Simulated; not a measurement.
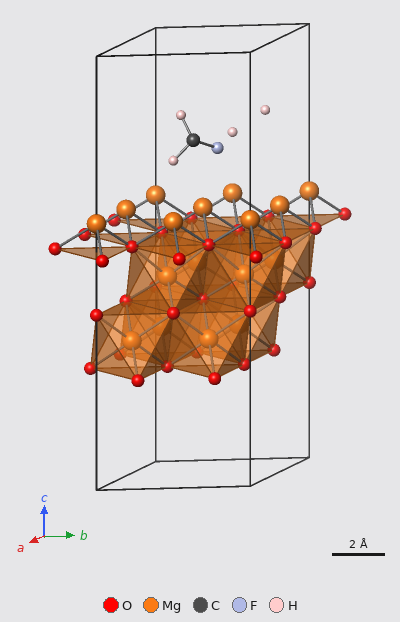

The structure as given in the input (polyhedral view of the cell of the calculation, with the vacuum cut short, seen slightly off an axis; polyhedra are completed across the faces of the cell). An atom can appear more than once, as a periodic image.

**Run report: Mg12H3CO12F, geometry relaxation (part 1 of 3)**

Mg12H3CO12F (slab, 29 atoms in the cell), computed with DFT PBE, scalar-relativistic, plane waves, PAW, no spin polarisation.

The structure derives from an entry of the Crystallography Open Database. The input holds or restrains some coordinates. Forces given for the steps count only the free coordinates. It belongs to a series of runs on one base structure; here: 1 CH3F a cell, tilted, over a top Mg site.

## Log
```
Engine: dft, x86_64-unknown-linux-gnu
Pseudopotentials: kind: paw
Pseudopotential: O, paw, valence charge 6, recommended cutoff 420 eV (normal), O.paw
Pseudopotential: Mg, paw, valence charge 10, recommended cutoff 420 eV (normal), Mg.paw
Pseudopotential: C, paw, valence charge 4, recommended cutoff 420 eV (normal), C.paw
Pseudopotential: F, paw, valence charge 7, recommended cutoff 420 eV (normal), F.paw
Pseudopotential: H, paw, valence charge 1, recommended cutoff 420 eV (normal), H.paw
Functional definition: PBE
  parameter kappa = 0.804
  parameter beta = 0.06672455060314922
  exchange = pbe_x(kappa = kappa, mu = beta*pi^2/3)
  correlation = pbe_c(beta = beta)
Crystal: 29 atoms, lattice volume = 809.239 Å³
Basis set: ecut = 420 eV, 15789 PW (Γ), exchange–correlation on 90×90×360 points (8 copies of the dense FFT grid, shifted against one another)
Bands: 132, of which v1, the nominal top of the filled ones, is band 103 counted from 1 (102 counted from 0)
Symmetry: 1 space group operations
Space group: P1 (ITA 1), of the structure as read, at distance tolerance 9.3e-5 Å
k-points: 5 of 9 (time reversal used)
Non-local potential: O, projectors of the file, l = 0: 2, l = 1: 2, l = 2: 1
Non-local potential: Mg, projectors of the file, l = 0: 3, l = 1: 2, l = 2: 1
Non-local potential: C, projectors of the file, l = 0: 2, l = 1: 2, l = 2: 1
Non-local potential: F, projectors of the file, l = 0: 2, l = 1: 2, l = 2: 1
Non-local potential: H, projectors of the file, l = 0: 2, l = 1: 1
PAW form: soft (Blöchl's): semilocal exchange-correlation on the pseudo side does not see the compensation charge
PAW one-centre angular grid: O, 110 points (default); XC on 64 Gauss nodes
PAW one-centre angular grid: Mg, 110 points (default); XC on 64 Gauss nodes
PAW one-centre angular grid: C, 110 points (default); XC on 64 Gauss nodes
PAW one-centre angular grid: F, 110 points (default); XC on 64 Gauss nodes
PAW one-centre angular grid: H, 110 points (default); XC on 64 Gauss nodes
Initial density: superposition of atomic densities (neutral atoms: chi_scale 0, normalization atom), corrected by the library's trained network
Initial wavefunctions: pseudopotential atomic-orbital guess
Functional: x = pbe(κ = 0.804, μ = 0.2195149727645171), c = pbe(β = 0.06672455060314922)
SCF iter   1: F=—  HF=-31015.848903 eV  |F-HF|=—  |Δ(HF+E_count)|=         —  Δρ=2.03e-2  dr2=4.24e1  ethr=1.77e-3  p=0.803 e·Å  D=1.80e-1 V/Å  ΔV_dip=-4.64 eV  dr2_dipole=1.80e1  V_vac-E_F(+/−)=4.90/9.54 eV  ⟨swp⟩=9.2  Hψ=3330  notcnv=0  defer=85
efield: sawtooth ramp at fractional position 0.9869 (placed from the atoms, in the widest stretch of the axis that holds none; the zero of the levels goes with the place), width 0.0400; the density the first Hamiltonian is built on has a dipole p = 0.803 e·Å; the dipole correction subtracts the counter field D = 1.80e-1 V/Å, which shifts the + side's vacuum level by -4.64 eV against the − side's; the planar-averaged density in the ramp window peaks in size at 1.8e-5 e/Å³
preconditioner: auto → LDOS  [insulator: Δε(μ)=0.248 eV  Ē_g=12.933 eV  σ=0.050 eV  W_gap=0.83  n_scr=136 (ndim 8)  ℏωp=13.6 eV  f_vac=0.592  D(μ)=9.52/eV (n_scr^D=52)  ε∞_Penn≈2.1  β→1.0]
SCF iter   2: F=—  HF=-31072.993697 eV  |F-HF|=—  |Δ(HF+E_count)|=    5.71e1  Δρ=1.90e-1  dr2=4.58e3  ethr=1.77e-3  p=2.509 e·Å  D=5.61e-1 V/Å  ΔV_dip=-14.49 eV  dr2_dipole=3.93e3  V_vac-E_F(+/−)=-2.60/11.89 eV  ⟨swp⟩=5.2  Hψ=1284  notcnv=0  defer=114  recentre
SCF iter   3: F=—  HF=-31015.362007 eV  |F-HF|=—  |Δ(HF+E_count)|=    5.76e1  Δρ=1.58e-2  dr2=2.71e1  ethr=1.77e-3  p=0.848 e·Å  D=1.90e-1 V/Å  ΔV_dip=-4.90 eV  dr2_dipole=1.18e1  V_vac-E_F(+/−)=4.81/9.71 eV  ⟨swp⟩=3.6  Hψ=1142  notcnv=0  defer=105
SCF iter   4: F=—  HF=-31014.941368 eV  |F-HF|=—  |Δ(HF+E_count)|=   4.21e-1  Δρ=3.62e-3  dr2=1.93e0  ethr=1.77e-3  p=0.746 e·Å  D=1.67e-1 V/Å  ΔV_dip=-4.31 eV  dr2_dipole=1.26e0  V_vac-E_F(+/−)=5.52/9.83 eV  ⟨swp⟩=2.2  Hψ=773  notcnv=0  defer=113
SCF iter   5: F=—  HF=-31014.941483 eV  |F-HF|=—  |Δ(HF+E_count)|=   1.15e-4  Δρ=1.03e-2  dr2=6.32e0  ethr=9.39e-4  p=0.760 e·Å  D=1.70e-1 V/Å  ΔV_dip=-4.39 eV  dr2_dipole=1.59e0  V_vac-E_F(+/−)=5.55/9.95 eV  ⟨swp⟩=1.6  Hψ=792  notcnv=0  defer=118  recentre
SCF iter   6: F=—  HF=-31014.963987 eV  |F-HF|=—  |Δ(HF+E_count)|=   2.25e-2  Δρ=4.85e-3  dr2=3.20e0  ethr=9.39e-4  p=0.791 e·Å  D=1.77e-1 V/Å  ΔV_dip=-4.57 eV  dr2_dipole=1.82e0  V_vac-E_F(+/−)=5.30/9.87 eV  ⟨swp⟩=1.8  Hψ=625  notcnv=0  defer=118
SCF iter   7: F=—  HF=-31014.956950 eV  |F-HF|=—  |Δ(HF+E_count)|=   7.04e-3  Δρ=6.58e-3  dr2=4.55e0  ethr=9.39e-4  p=0.826 e·Å  D=1.85e-1 V/Å  ΔV_dip=-4.77 eV  dr2_dipole=2.36e0  V_vac-E_F(+/−)=5.16/9.94 eV  ⟨swp⟩=2.2  Hψ=904  notcnv=0  defer=113
SCF iter   8: F=—  HF=-31014.878787 eV  |F-HF|=—  |Δ(HF+E_count)|=   7.82e-2  Δρ=4.09e-3  dr2=1.01e0  ethr=9.39e-4  p=0.825 e·Å  D=1.84e-1 V/Å  ΔV_dip=-4.76 eV  dr2_dipole=1.38e-1  V_vac-E_F(+/−)=5.24/10.01 eV  ⟨swp⟩=1.8  Hψ=557  notcnv=0  defer=113
SCF iter   9: F=—  HF=-31014.867715 eV  |F-HF|=—  |Δ(HF+E_count)|=   1.11e-2  Δρ=1.71e-3  dr2=4.12e-1  ethr=4.88e-4  p=0.849 e·Å  D=1.90e-1 V/Å  ΔV_dip=-4.90 eV  dr2_dipole=3.45e-1  V_vac-E_F(+/−)=5.08/9.98 eV  ⟨swp⟩=1.4  Hψ=765  notcnv=0  defer=114
SCF iter  10: F=—  HF=-31014.854921 eV  |F-HF|=—  |Δ(HF+E_count)|=   1.28e-2  Δρ=7.95e-4  dr2=6.13e-2  ethr=2.00e-4  p=0.896 e·Å  D=2.00e-1 V/Å  ΔV_dip=-5.17 eV  dr2_dipole=7.39e-2  V_vac-E_F(+/−)=4.83/10.01 eV  ⟨swp⟩=2.2  Hψ=606  notcnv=0  defer=114
SCF iter  11: F=—  HF=-31014.846627 eV  |F-HF|=—  |Δ(HF+E_count)|=   8.29e-3  Δρ=5.70e-3  dr2=2.45e0  ethr=2.97e-5  p=1.040 e·Å  D=2.33e-1 V/Å  ΔV_dip=-6.01 eV  dr2_dipole=7.81e-1  V_vac-E_F(+/−)=4.05/10.06 eV  ⟨swp⟩=3.2  Hψ=949  notcnv=0  defer=117  recentre
SCF iter  12: F=—  HF=-31014.833259 eV  |F-HF|=—  |Δ(HF+E_count)|=   1.34e-2  Δρ=5.67e-4  dr2=1.74e-2  ethr=2.97e-5  p=1.030 e·Å  D=2.30e-1 V/Å  ΔV_dip=-5.95 eV  dr2_dipole=1.99e-3  V_vac-E_F(+/−)=4.08/10.03 eV  ⟨swp⟩=2.0  Hψ=745  notcnv=0  defer=117
SCF iter  13: F=—  HF=-31014.828082 eV  |F-HF|=—  |Δ(HF+E_count)|=   5.18e-3  Δρ=6.94e-4  dr2=3.37e-2  ethr=8.46e-6  p=1.145 e·Å  D=2.56e-1 V/Å  ΔV_dip=-6.61 eV  dr2_dipole=1.67e-2  V_vac-E_F(+/−)=3.42/10.03 eV  ⟨swp⟩=2.8  Hψ=819  notcnv=0  defer=117
SCF iter  14: F=—  HF=-31014.828059 eV  |F-HF|=—  |Δ(HF+E_count)|=   2.26e-5  Δρ=7.43e-4  dr2=4.79e-2  ethr=8.46e-6  p=1.165 e·Å  D=2.61e-1 V/Å  ΔV_dip=-6.73 eV  dr2_dipole=1.76e-2  V_vac-E_F(+/−)=3.31/10.04 eV  ⟨swp⟩=1.8  Hψ=821  notcnv=0  defer=117
SCF iter  15: F=—  HF=-31014.828003 eV  |F-HF|=—  |Δ(HF+E_count)|=   5.58e-5  Δρ=7.03e-4  dr2=4.33e-2  ethr=8.46e-6  p=1.166 e·Å  D=2.61e-1 V/Å  ΔV_dip=-6.73 eV  dr2_dipole=1.62e-2  V_vac-E_F(+/−)=3.30/10.04 eV  ⟨swp⟩=1.2  Hψ=544  notcnv=0  defer=117
SCF iter  16: F=—  HF=-31014.827726 eV  |F-HF|=—  |Δ(HF+E_count)|=   2.77e-4  Δρ=1.79e-4  dr2=2.42e-3  ethr=8.46e-6  p=1.167 e·Å  D=2.61e-1 V/Å  ΔV_dip=-6.74 eV  dr2_dipole=8.43e-4  V_vac-E_F(+/−)=3.29/10.03 eV  ⟨swp⟩=1.0  Hψ=543  notcnv=0  defer=117
SCF iter  17: F=—  HF=-31014.827706 eV  |F-HF|=—  |Δ(HF+E_count)|=   2.04e-5  Δρ=4.87e-5  dr2=8.52e-5  ethr=1.18e-6  p=1.168 e·Å  D=2.61e-1 V/Å  ΔV_dip=-6.75 eV  dr2_dipole=2.56e-5  V_vac-E_F(+/−)=3.28/10.03 eV  ⟨swp⟩=1.6  Hψ=647  notcnv=0  defer=117
SCF iter  18: F=-31014.827708 eV  HF=-31014.827708 eV  |F-HF|=3.14e-7  |Δ(HF+E_count)|=   1.94e-6  Δρ=2.91e-5  dr2=8.43e-6  ethr=1.94e-8  p=1.169 e·Å  D=2.61e-1 V/Å  ΔV_dip=-6.75 eV  dr2_dipole=8.28e-8  V_vac-E_F(+/−)=3.28/10.03 eV  ⟨swp⟩=29.6  Hψ=8344  notcnv=0
SCF 1 converged in 18 iterations: F = -31014.827708 eV  dr2 = 8.43e-6
  greatest PAW one-centre occupation: 1.000 electrons in one spin orbital (limit 2), on the Mg atom at site 14 (counted from 0), in its partial waves of l = 0
relax step   1: F+E_penalty+E_count = -31014.82770831 eV  Δ(F+E_penalty+E_count) = +0.000e0 eV  max|allowed force component| = 9.376e-1 eV/Å  Δτ_max = 0.0000 Å  (18 SCF iters, dr2 threshold 4.00e-5 eV, accepted)
Initial density: handed on by an earlier stage of this run
Initial wavefunctions: those handed on with the density
iter 1 solved again at ethr=1.83e-4 eV; its pass at ethr=3.10e-3 eV (dr2=3.77e-1 eV) is discarded
SCF iter   1: F=—  HF=-31014.995366 eV  |F-HF|=—  |Δ(HF+E_count)|=         —  Δρ=1.16e-2  dr2=3.84e-1  ethr=1.83e-4  p=1.169 e·Å  D=2.61e-1 V/Å  ΔV_dip=-6.75 eV  dr2_dipole=2.45e-4  V_vac-E_F(+/−)=3.28/10.03 eV  ⟨swp⟩=1.6  Hψ=2342  notcnv=0  defer=114
efield: sawtooth ramp at fractional position 0.9869 (handed on by an earlier solve), width 0.0400; the density the first Hamiltonian is built on has a dipole p = 1.169 e·Å; the dipole correction subtracts the counter field D = 2.61e-1 V/Å, which shifts the + side's vacuum level by -6.75 eV against the − side's; the planar-averaged density in the ramp window peaks in size at 2.9e-6 e/Å³
preconditioner: auto → LDOS  [insulator: Δε(μ)=0.052 eV  Ē_g=12.402 eV  σ=0.050 eV  W_gap=0.52  n_scr=136 (ndim 8)  ℏωp=13.6 eV  f_vac=0.589  D(μ)=26.77/eV (n_scr^D=206)  ε∞_Penn≈2.2  β→1.0]
SCF iter   2: F=—  HF=-31014.950499 eV  |F-HF|=—  |Δ(HF+E_count)|=   4.49e-2  Δρ=3.39e-3  dr2=4.60e-1  ethr=1.83e-4  p=1.152 e·Å  D=2.58e-1 V/Å  ΔV_dip=-6.65 eV  dr2_dipole=1.64e-1  V_vac-E_F(+/−)=3.39/10.04 eV  ⟨swp⟩=3.0  Hψ=1052  notcnv=0  defer=114
SCF iter   3: F=—  HF=-31014.940754 eV  |F-HF|=—  |Δ(HF+E_count)|=   9.75e-3  Δρ=1.09e-3  dr2=6.41e-2  ethr=1.83e-4  p=1.163 e·Å  D=2.60e-1 V/Å  ΔV_dip=-6.71 eV  dr2_dipole=2.82e-2  V_vac-E_F(+/−)=3.32/10.04 eV  ⟨swp⟩=2.0  Hψ=995  notcnv=0  defer=117
SCF iter   4: F=—  HF=-31014.942510 eV  |F-HF|=—  |Δ(HF+E_count)|=   1.76e-3  Δρ=1.53e-3  dr2=1.26e-2  ethr=3.11e-5  p=1.162 e·Å  D=2.60e-1 V/Å  ΔV_dip=-6.71 eV  dr2_dipole=1.01e-3  V_vac-E_F(+/−)=3.33/10.03 eV  ⟨swp⟩=2.2  Hψ=847  notcnv=0  defer=117
SCF iter   5: F=—  HF=-31014.941624 eV  |F-HF|=—  |Δ(HF+E_count)|=   8.87e-4  Δρ=2.48e-4  dr2=1.51e-3  ethr=6.11e-6  p=1.159 e·Å  D=2.59e-1 V/Å  ΔV_dip=-6.69 eV  dr2_dipole=5.71e-5  V_vac-E_F(+/−)=3.34/10.03 eV  ⟨swp⟩=3.0  Hψ=1020  notcnv=0  defer=117
SCF iter   6: F=—  HF=-31014.941620 eV  |F-HF|=—  |Δ(HF+E_count)|=   3.08e-6  Δρ=1.63e-4  dr2=1.20e-3  ethr=7.31e-7  p=1.155 e·Å  D=2.58e-1 V/Å  ΔV_dip=-6.67 eV  dr2_dipole=3.56e-5  V_vac-E_F(+/−)=3.36/10.03 eV  ⟨swp⟩=2.4  Hψ=915  notcnv=0  defer=117
SCF iter   7: F=—  HF=-31014.941588 eV  |F-HF|=—  |Δ(HF+E_count)|=   3.24e-5  Δρ=1.18e-4  dr2=1.91e-4  ethr=5.81e-7  p=1.149 e·Å  D=2.57e-1 V/Å  ΔV_dip=-6.64 eV  dr2_dipole=8.02e-7  V_vac-E_F(+/−)=3.39/10.03 eV  ⟨swp⟩=2.0  Hψ=787  notcnv=0  defer=117
SCF iter   8: F=-31014.941567 eV  HF=-31014.941570 eV  |F-HF|=2.58e-6  |Δ(HF+E_count)|=   1.84e-5  Δρ=5.89e-5  dr2=3.60e-5  ethr=2.67e-8  p=1.147 e·Å  D=2.56e-1 V/Å  ΔV_dip=-6.62 eV  dr2_dipole=2.24e-6  V_vac-E_F(+/−)=3.41/10.03 eV  ⟨swp⟩=25.4  Hψ=7358  notcnv=0
SCF 2 converged in 8 iterations: F = -31014.941567 eV  dr2 = 3.60e-5
  greatest PAW one-centre occupation: 1.000 electrons in one spin orbital (limit 2), on the Mg atom at site 13 (counted from 0), in its partial waves of l = 0
relax step   2: F+E_penalty+E_count = -31014.94156709 eV  Δ(F+E_penalty+E_count) = -1.139e-1 eV  max|allowed force component| = 5.098e-1 eV/Å  Δτ_max = 0.1948 Å  (8 SCF iters, dr2 threshold 5.49e-5 eV, accepted)
[... from here on the SCF iterations and repeated set-up lines of each step are left out, up to the last step ...]
SCF 3 converged in 8 iterations: F = -31015.002838 eV  dr2 = 1.54e-5
relax step   3: F+E_penalty+E_count = -31015.00283822 eV  Δ(F+E_penalty+E_count) = -6.127e-2 eV  max|allowed force component| = 2.015e-1 eV/Å  Δτ_max = 0.1947 Å  (8 SCF iters, dr2 threshold 1.62e-5 eV, accepted)
SCF 4 converged in 9 iterations: F = -31015.040464 eV  dr2 = 4.23e-6
relax step   4: F+E_penalty+E_count = -31015.04046415 eV  Δ(F+E_penalty+E_count) = -3.763e-2 eV  max|allowed force component| = 5.967e-2 eV/Å  Δτ_max = 0.2000 Å  (9 SCF iters, dr2 threshold 6.34e-6 eV, accepted)
SCF 5 converged in 13 iterations: F = -31015.063253 eV  dr2 = 3.68e-8
relax step   5: F+E_penalty+E_count = -31015.06325254 eV  Δ(F+E_penalty+E_count) = -2.279e-2 eV  max|allowed force component| = 4.447e-2 eV/Å  Δτ_max = 0.2000 Å  (13 SCF iters, accepted)
SCF 6 converged in 13 iterations: F = -31015.075993 eV  dr2 = 2.94e-8
relax step   6: F+E_penalty+E_count = -31015.07599331 eV  Δ(F+E_penalty+E_count) = -1.274e-2 eV  max|allowed force component| = 7.978e-2 eV/Å  Δτ_max = 0.1949 Å  (13 SCF iters, accepted)
SCF 7 converged in 9 iterations: F = -31015.081872 eV  dr2 = 6.57e-7
relax step   7: F+E_penalty+E_count = -31015.08187242 eV  Δ(F+E_penalty+E_count) = -5.879e-3 eV  max|allowed force component| = 1.515e-1 eV/Å  Δτ_max = 0.1948 Å  (9 SCF iters, dr2 threshold 3.53e-6 eV, accepted)
SCF 8 converged in 6 iterations: F = -31015.085878 eV  dr2 = 1.48e-5
relax step   8: F+E_penalty+E_count = -31015.08587790 eV  Δ(F+E_penalty+E_count) = -4.005e-3 eV  max|allowed force component| = 1.064e-1 eV/Å  Δτ_max = 0.1538 Å  (6 SCF iters, dr2 threshold 2.30e-5 eV, accepted)
SCF 9 converged in 8 iterations: F = -31015.087895 eV  dr2 = 2.65e-6
relax step   9: F+E_penalty+E_count = -31015.08789535 eV  Δ(F+E_penalty+E_count) = -2.017e-3 eV  max|allowed force component| = 6.951e-2 eV/Å  Δτ_max = 0.1245 Å  (8 SCF iters, dr2 threshold 5.58e-6 eV, accepted)
SCF 10 converged in 9 iterations: F = -31015.088606 eV  dr2 = 2.28e-7
relax step  10: F+E_penalty+E_count = -31015.08860598 eV  Δ(F+E_penalty+E_count) = -7.106e-4 eV  max|allowed force component| = 9.011e-2 eV/Å  Δτ_max = 0.1687 Å  (9 SCF iters, dr2 threshold 2.06e-6 eV, accepted)
SCF 11 converged in 6 iterations: F = -31015.089049 eV  dr2 = 8.18e-7
relax step  11: F+E_penalty+E_count = -31015.08904885 eV  Δ(F+E_penalty+E_count) = -4.429e-4 eV  max|allowed force component| = 5.732e-2 eV/Å  Δτ_max = 0.0434 Å  (6 SCF iters, dr2 threshold 3.47e-6 eV, accepted)
SCF 12 converged in 7 iterations: F = -31015.089246 eV  dr2 = 9.66e-8
relax step  12: F+E_penalty+E_count = -31015.08924553 eV  Δ(F+E_penalty+E_count) = -1.967e-4 eV  max|allowed force component| = 2.864e-2 eV/Å  Δτ_max = 0.0253 Å  (7 SCF iters, accepted)
SCF 13 converged in 8 iterations: F = -31015.089432 eV  dr2 = 3.90e-8
relax step  13: F+E_penalty+E_count = -31015.08943170 eV  Δ(F+E_penalty+E_count) = -1.862e-4 eV  max|allowed force component| = 2.602e-2 eV/Å  Δτ_max = 0.0474 Å  (8 SCF iters, accepted)
SCF iter   1: F=—  HF=-31015.089761 eV  |F-HF|=—  |Δ(HF+E_count)|=         —  Δρ=2.46e-3  dr2=1.14e-2  ethr=5.55e-5  p=1.011 e·Å  D=2.26e-1 V/Å  ΔV_dip=-5.83 eV  dr2_dipole=9.99e-6  V_vac-E_F(+/−)=4.20/10.03 eV  ⟨swp⟩=3.0  Hψ=1317  notcnv=0  defer=117
efield: sawtooth ramp at fractional position 0.9869 (handed on by an earlier solve), width 0.0400; the density the first Hamiltonian is built on has a dipole p = 1.011 e·Å; the dipole correction subtracts the counter field D = 2.26e-1 V/Å, which shifts the + side's vacuum level by -5.83 eV against the − side's; the planar-averaged density in the ramp window peaks in size at 3.7e-6 e/Å³
preconditioner: auto → LDOS  [insulator: Δε(μ)=0.055 eV  Ē_g=12.549 eV  σ=0.050 eV  W_gap=0.54  n_scr=136 (ndim 8)  ℏωp=13.6 eV  f_vac=0.585  D(μ)=27.29/eV (n_scr^D=218)  ε∞_Penn≈2.2  β→1.0]
SCF iter   2: F=—  HF=-31015.089655 eV  |F-HF|=—  |Δ(HF+E_count)|=   1.06e-4  Δρ=3.06e-4  dr2=5.42e-4  ethr=5.56e-6  p=1.014 e·Å  D=2.27e-1 V/Å  ΔV_dip=-5.85 eV  dr2_dipole=1.80e-7  V_vac-E_F(+/−)=4.18/10.03 eV  ⟨swp⟩=2.2  Hψ=1018  notcnv=0  defer=117
SCF iter   3: F=—  HF=-31015.089592 eV  |F-HF|=—  |Δ(HF+E_count)|=   6.30e-5  Δρ=2.75e-4  dr2=3.86e-4  ethr=2.63e-7  p=1.010 e·Å  D=2.26e-1 V/Å  ΔV_dip=-5.83 eV  dr2_dipole=1.25e-7  V_vac-E_F(+/−)=4.20/10.03 eV  ⟨swp⟩=3.0  Hψ=949  notcnv=0  defer=117
SCF iter   4: F=—  HF=-31015.089489 eV  |F-HF|=—  |Δ(HF+E_count)|=   1.03e-4  Δρ=3.10e-5  dr2=6.68e-6  ethr=1.87e-7  p=1.010 e·Å  D=2.26e-1 V/Å  ΔV_dip=-5.83 eV  dr2_dipole=3.17e-8  V_vac-E_F(+/−)=4.20/10.03 eV  ⟨swp⟩=3.0  Hψ=908  notcnv=0  defer=117
SCF iter   5: F=—  HF=-31015.089538 eV  |F-HF|=—  |Δ(HF+E_count)|=   4.96e-5  Δρ=7.44e-6  dr2=3.96e-7  ethr=3.24e-9  p=1.010 e·Å  D=2.26e-1 V/Å  ΔV_dip=-5.83 eV  dr2_dipole=3.69e-8  V_vac-E_F(+/−)=4.20/10.03 eV  ⟨swp⟩=3.0  Hψ=951  notcnv=0  defer=117
SCF iter   6: F=—  HF=-31015.089539 eV  |F-HF|=—  |Δ(HF+E_count)|=   4.32e-7  Δρ=2.81e-6  dr2=1.60e-7  ethr=4.85e-11  p=1.010 e·Å  D=2.26e-1 V/Å  ΔV_dip=-5.83 eV  dr2_dipole=3.23e-8  V_vac-E_F(+/−)=4.20/10.03 eV  ⟨swp⟩=22.4  Hψ=6054  notcnv=0
SCF iter   7: F=-31015.089539 eV  HF=-31015.089539 eV  |F-HF|=9.57e-8  |Δ(HF+E_count)|=   1.01e-7  Δρ=1.25e-6  dr2=4.07e-8  ethr=4.85e-11  p=1.010 e·Å  D=2.26e-1 V/Å  ΔV_dip=-5.83 eV  dr2_dipole=7.63e-9  V_vac-E_F(+/−)=4.20/10.03 eV  ⟨swp⟩=12.2  Hψ=4398  notcnv=0
SCF 14 converged in 7 iterations: F = -31015.089539 eV  dr2 = 4.07e-8
relax step  14: F+E_penalty+E_count = -31015.08953902 eV  Δ(F+E_penalty+E_count) = -1.073e-4 eV  max|allowed force component| = 3.899e-2 eV/Å  Δτ_max = 0.0417 Å  (7 SCF iters, accepted)
```

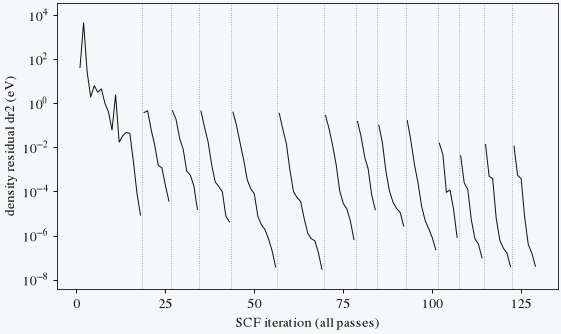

Convergence of the self-consistent field: density residual dr2 against the SCF iteration. The dotted lines part the SCF passes of the relaxation: geometry steps, rejected trials and re-solves on a re-selected basis. The 14 passes take 6 to 18 iterations each, 129 in all.

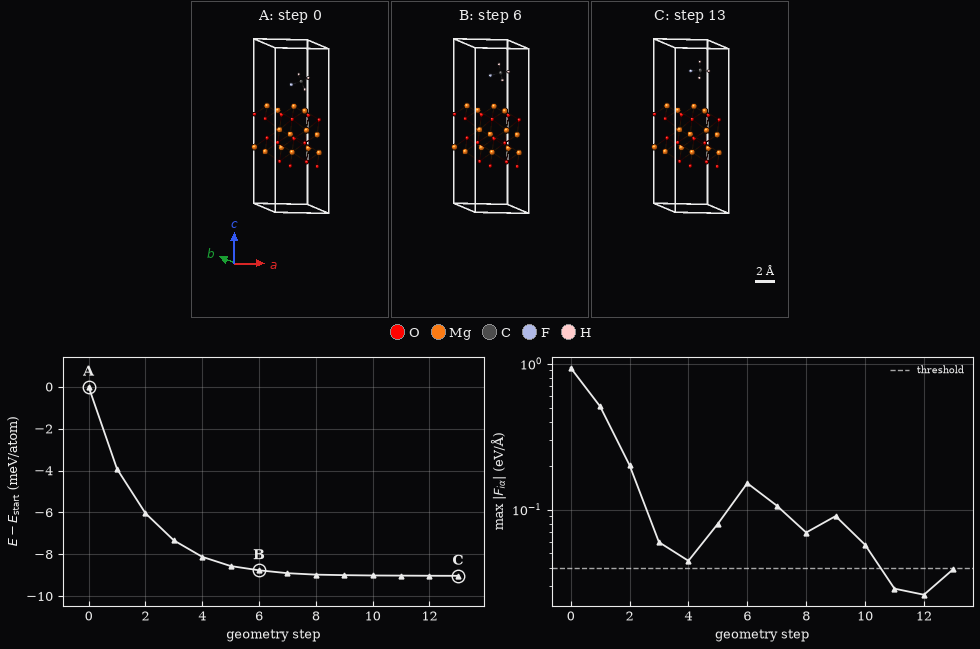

Frames of the restrained relaxation (ball-and-stick view of the cell of the calculation, with the vacuum cut short (origin shifted), seen slightly off an axis) above the curves, on which the letters mark them (the first geometry is step 0 here and step 1 in the log).

The PBE relaxation behind this (29 atoms in its input) took 2.8 min of wall time on 4 threads of Intel Xeon 6975P-C (Granite Rapids), with a peak memory of 2.4 GiB. The command was `dft run input.yaml --threads 4 --pin off --max-ram 10240MiB --backend cpu --events-out ev --progress --plain --runs-dir out`. The host was shared, so the time is rough. The program was a development build.
